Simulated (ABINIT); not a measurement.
# Run report: ZrH, positron calculation (part 1 of 2)

- system: ZrH (I-4m2, 2 atoms in the cell)
- method: Kohn-Sham DFT of a periodic cell, LDA, JTH PAW LDA v2.0, no spin polarisation (ABINIT 10.8.3)

The structure derives from a Materials Project entry.

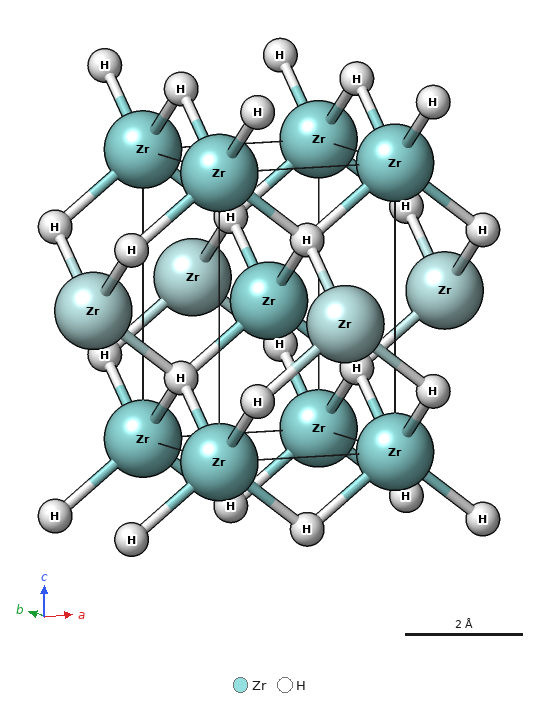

The structure (ball-and-stick view of the cell 2 times as large as that of the calculation, set on its symmetry axes, seen slightly off an axis; neighbours outside the cell are drawn fainter). An atom can appear more than once, as a periodic image. Near neighbours in the periodic cell (some may lie outside the picture): Zr has 4 H at 2.07 Å; H has 4 Zr at 2.07 Å.

**Input**
```
# Datasets
ndtset 2

# Pseudopotentials
pp_dirpath "./"
pseudos "Zr.LDA_PW-JTH.xml, H.LDA_PW-JTH.xml"

# Structure
acell 3.4171452085 3.4171452085 3.4171452085 Angstrom
rprim
    -0.4810764248     0.4810764248     0.7328921796
     0.4810764248    -0.4810764248     0.7328921796
     0.4810764248     0.4810764248    -0.7328921796
ntypat 2
znucl 40 1
natom 2
typat 1 2
xred
            0.0            0.0            0.0
            3/4            1/4            1/2

# Plane-wave basis
ecut 19.0
pawecutdg 38.0

# Exchange and correlation
ixc 7

# SCF cycle
nstep 80

# Output
iomode 3
prteig 0
prtebands 0
prtwf 0

# Dataset 1: electrons
kptopt1 1
ngkpt1 8 8 8
nshiftk1 1
shiftk1 0.0 0.0 0.0
nband1 11
occopt1 3
tsmear1 0.05 eV
tolvrs1 1.0e-10
prtden1 1

# Dataset 2: positron in the electrons' density
positron2 1
ixcpositron2 11
getden2 1
kptopt2 0
nkpt2 1
kpt2 0.0 0.0 0.0
nband2 1
occopt2 2
occ2 1.0
posocc2 1.0
toldfe2 1.0e-7
nline2 10
nnsclo2 2
optforces2 0
optstress2 0
prtden2 0
```

Hardware: 1 thread of AMD EPYC (Zen 3), 32 GiB of memory available, shared host.

Run as:
```bash
abinit run.abi > log 2>&1
```

**Log**
```
.Version 10.8.3 of ABINIT
 DATASET    1 : space group I-4 m 2 (#119); Bravais tI (body-center tetrag.)
================================================================================
 Values of the parameters that define the memory need for DATASET  1.
     intxc =       0    ionmov =       0      iscf =      17    lmnmax =      18
     lnmax =       6     mgfft =      27  mpssoang =       3    mqgrid =    3001
     natom =       2  nloc_mem =       2    nspden =       1   nspinor =       1
    nsppol =       1      nsym =       8    n1xccc =       1    ntypat =       2
    occopt =       3   xclevel =       1
       mpw =         737          nfft =       19683          nkpt =          59
 PAW method is used; the additional fine FFT grid is defined by:
   mgfftf=        36    nfftf =     46656
================================================================================
================================================================================

 DATASET    2 : space group I-4 m 2 (#119); Bravais tI (body-center tetrag.)
================================================================================
 Values of the parameters that define the memory need for DATASET  2.
     intxc =       0    ionmov =       0      iscf =      17    lmnmax =      18
     lnmax =       6     mgfft =      27  mpssoang =       3    mqgrid =    3001
     natom =       2  nloc_mem =       2    nspden =       1   nspinor =       1
    nsppol =       1      nsym =       8    n1xccc =       1    ntypat =       2
    occopt =       2   xclevel =       1
       mpw =         359          nfft =       19683          nkpt =           1
 PAW method is used; the additional fine FFT grid is defined by:
   mgfftf=        36    nfftf =     46656
================================================================================
================================================================================

--------------------------------------------------------------------------------
------------- Echo of variables that govern the present computation ------------
--------------------------------------------------------------------------------
 -outvars: echo values of preprocessed input variables --------
            acell      6.4574685765E+00  6.4574685765E+00  6.4574685765E+00 Bohr
              amu      9.12240000E+01  1.00794000E+00
             ecut      1.90000000E+01 Hartree
           getden1          0
           getden2          1
                       outvar_i_n : Printing only first  50 k-points.
              ixc           7
      ixcpositron1          1
      ixcpositron2         11
           jdtset        1    2
                       outvar_i_n : Printing only first  50 k-points.
           kptopt1          1
           kptopt2          0
         kptrlatt        8    0    0      0    8    0      0    0    8
          kptrlen1     4.97045743E+01
          kptrlen2     3.00000000E+01
            natom           2
            nband1         11
            nband2          1
           ndtset           2
            ngfft          27      27      27
          ngfftdg          36      36      36
             nkpt1         59
             nkpt2          1
            nline1          4
            nline2         10
           nnsclo1          0
           nnsclo2          2
            nstep          80
             nsym           8
           ntypat           2
                       prtocc : prtvol=0, do not print more k-points.
           occopt1          3
           occopt2          2
        optforces1          2
        optforces2          0
        optstress1          1
        optstress2          0
        pawecutdg      3.80000000E+01 Hartree
         positron1          0
         positron2          1
           prtden1          1
           prtden2          0
        prtebands           0
           prteig           0
            prtwf           0
            rprim     -4.8107642480E-01  4.8107642480E-01  7.3289217960E-01
                       4.8107642480E-01 -4.8107642480E-01  7.3289217960E-01
                       4.8107642480E-01  4.8107642480E-01 -7.3289217960E-01
           shiftk1     0.00000000E+00  0.00000000E+00  0.00000000E+00
           shiftk2     5.00000000E-01  5.00000000E-01  5.00000000E-01
          spgroup         119
           toldfe1     0.00000000E+00 Hartree
           toldfe2     1.00000000E-07 Hartree
           tolvrs1     1.00000000E-10
           tolvrs2     0.00000000E+00
           tsmear1     1.83746611E-03 Hartree
           tsmear2     1.00000000E-02 Hartree
            typat      1  2
           useylm           1
                       outvars : Printing only first  50 k-points.
           xangst      0.0000000000E+00  0.0000000000E+00  0.0000000000E+00
                       0.0000000000E+00  1.6439079999E+00  1.2521994999E+00
            xcart      0.0000000000E+00  0.0000000000E+00  0.0000000000E+00
                       0.0000000000E+00  3.1065358961E+00  2.3663141099E+00
             xred      0.0000000000E+00  0.0000000000E+00  0.0000000000E+00
                       7.5000000000E-01  2.5000000000E-01  5.0000000000E-01
            znucl       40.00000    1.00000

================================================================================

 chkinp: Checking input parameters for consistency, jdtset=   1.

 chkinp: Checking input parameters for consistency, jdtset=   2.

================================================================================
== DATASET  1 ==================================================================

--- !DatasetInfo
iteration_state: {dtset: 1, }
dimensions: {natom: 2, nkpt: 59, mband: 11, nsppol: 1, nspinor: 1, nspden: 1, mpw: 737, }
cutoff_energies: {ecut:  19.0, pawecutdg:  38.0, }
electrons: {nelect:   1.30000000E+01, charge:   0.00000000E+00, occopt:   3.00000000E+00, tsmear:   1.83746611E-03, }
meta: {optdriver: 0, ionmov: 0, optcell: 0, iscf: 17, paral_kgb: 0, }
...

 Exchange-correlation functional for the present dataset will be:
  LDA: Perdew-Wang 92 LSD fit to Ceperley-Alder data - ixc=7
  J.P.Perdew and Y.Wang, PRB 45, 13244 (1992)

 Real(R)+Recip(G) space primitive vectors, cartesian coordinates (Bohr,Bohr^-1):
 R(1)= -3.1065359  3.1065359  4.7326282  G(1)=  0.0000000  0.1609510  0.1056495
 R(2)=  3.1065359 -3.1065359  4.7326282  G(2)=  0.1609510  0.0000000  0.1056495
 R(3)=  3.1065359  3.1065359 -4.7326282  G(3)=  0.1609510  0.1609510  0.0000000
 Unit cell volume ucvol=  1.8269015E+02 bohr^3
 Angles (23,13,12)=  1.22488543E+02  1.22488543E+02  8.57411863E+01 degrees

 Coarse grid specifications (used for wave-functions):

 getcut: wavevector=  0.0000  0.0000  0.0000  ngfft=  27  27  27
         ecut(hartree)=     19.000   => boxcut(ratio)=   2.05197

 Fine grid specifications (used for densities):

 getcut: wavevector=  0.0000  0.0000  0.0000  ngfft=  36  36  36
         ecut(hartree)=     38.000   => boxcut(ratio)=   2.01039

--- Pseudopotential description ------------------------------------------------
- pspini: atom type   1  psp file is ./Zr.LDA_PW-JTH.xml
 Pseudopotential format is: paw10
 basis_size (lnmax)=  6 (lmn_size= 18), orbitals=   0   0   1   1   2   2
 Spheres core radius: rc_sph= 2.22030268
 Shapefunction is BESSEL type: shapef(r,l)=aa(1,l)*jl(q(1,l)*r)+aa(2,l)*jl(q(2,l)*r)
 Radius for shape functions =  2.22030268
 Compensation charge density is not taken into account in XC energy/potential

- pspini: atom type   2  psp file is ./H.LDA_PW-JTH.xml
 Pseudopotential format is: paw10
 basis_size (lnmax)=  3 (lmn_size=  5), orbitals=   0   0   1
 Spheres core radius: rc_sph= 0.99495033
 Shapefunction is SIN type: shapef(r)=[sin(pi*r/rshp)/(pi*r/rshp)]**2
 Radius for shape functions =  0.79672474
 Compensation charge density is not taken into account in XC energy/potential

   2.04575389E+02                                ecore*ucvol(ha*bohr**3)
--------------------------------------------------------------------------------

================================================================================

--- !BeginCycle
iteration_state: {dtset: 1, }
solver: {iscf: 17, nstep: 80, nline: 4, wfoptalg: 10, }
tolerances: {tolvrs: 1.00E-10, }
...

     iter   Etot(hartree)      deltaE(h)  residm     nres2
 ETOT  1  -48.253663877104    -4.825E+01 3.575E-01 7.999E+00
 ETOT  2  -48.283282715961    -2.962E-02 3.807E-02 6.723E-01
 ETOT  3  -48.282047495391     1.235E-03 1.051E-02 7.073E-02
 ETOT  4  -48.282030871851     1.662E-05 3.419E-03 2.018E-03
 ETOT  5  -48.282031597557    -7.257E-07 3.601E-04 4.675E-05
 ETOT  6  -48.282031556327     4.123E-08 1.987E-04 2.020E-06
 ETOT  7  -48.282031558464    -2.137E-09 2.505E-04 6.591E-08
 ETOT  8  -48.282031558518    -5.407E-11 1.044E-04 3.991E-09
 ETOT  9  -48.282031558523    -5.116E-12 1.933E-04 1.361E-10
 ETOT 10  -48.282031558523     1.492E-13 7.267E-05 2.053E-11

 At SCF step   10       nres2   =  2.05E-11 < tolvrs=  1.00E-10 =>converged.

 Cartesian components of stress tensor (hartree/bohr^3)
  sigma(1 1)=  2.28929797E-04  sigma(3 2)=  0.00000000E+00
  sigma(2 2)=  2.28929797E-04  sigma(3 1)=  0.00000000E+00
  sigma(3 3)=  2.51341275E-04  sigma(2 1)=  0.00000000E+00

--- !ResultsGS
iteration_state: {dtset: 1, }
comment   : Summary of ground state results
lattice_vectors:
- [ -3.1065359,   3.1065359,   4.7326282, ]
- [  3.1065359,  -3.1065359,   4.7326282, ]
- [  3.1065359,   3.1065359,  -4.7326282, ]
lattice_lengths: [   6.45747,    6.45747,    6.45747, ]
lattice_angles: [122.489, 122.489,  85.741, ] # degrees, (23, 13, 12)
lattice_volume:   1.8269015E+02
convergence: {deltae:  1.492E-13, res2:  2.053E-11, residm:  7.267E-05, diffor: null, }
etotal    :  -4.82820316E+01
entropy   :   0.00000000E+00
fermie    :   3.41589329E-01
cartesian_stress_tensor: # hartree/bohr^3
- [  2.28929797E-04,   0.00000000E+00,   0.00000000E+00, ]
- [  0.00000000E+00,   2.28929797E-04,   0.00000000E+00, ]
- [  0.00000000E+00,   0.00000000E+00,   2.51341275E-04, ]
pressure_GPa:  -6.9551E+00
xred      :
- [  0.0000E+00,   0.0000E+00,   0.0000E+00, Zr]
- [  7.5000E-01,   2.5000E-01,   5.0000E-01,  H]
cartesian_forces: # hartree/bohr
- [  1.66645417E-31,   3.41226330E-31,  -7.95863547E-48, ]
- [ -1.66645417E-31,  -3.41226330E-31,   7.95863547E-48, ]
force_length_stats: {min:   3.79744787E-31, max:   3.79744787E-31, mean:   3.79744787E-31, }
...

 Integrated electronic density in atomic spheres:
 ------------------------------------------------
 Atom  Sphere_radius  Integrated_density
    1        2.22030          8.96826645
    2        0.99495          0.47142459

================================================================================

 ----iterations are completed or convergence reached----
```

Run time: the ABINIT run behind this (2 atoms in its input) took 19 s on one thread of AMD EPYC 7R43 (Zen 3). The machine was shared with other jobs, which can slow a run.
